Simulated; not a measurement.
# Atoms in Ba

Ba in the cubic space group Pm3̄m, with a = 3.815 Å. This is the relaxed structure, by PBEsol.

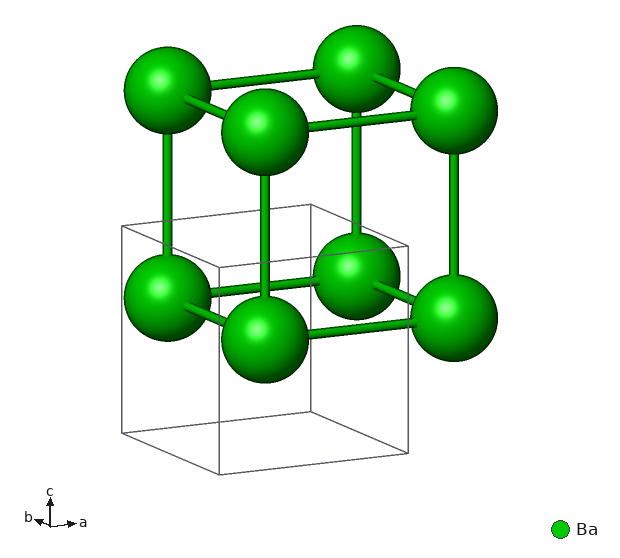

Thin lines mark the conventional cell.

Each Ba has six Ba neighbours, 3.82 Å away, at the corners of a regular octahedron.

The conventional cell holds 1 formula unit in 55.5 Å³, which makes a density of 4.11 g/cm³. Ba normally takes another structure (Im3̄m).

Cost of the run (cell relaxation, PBEsol, Ba, 1 atom, k-mesh 10×10×10, cutoff 420 eV): 11 s of wall time on 4 threads of Arm Neoverse V1, shared host.
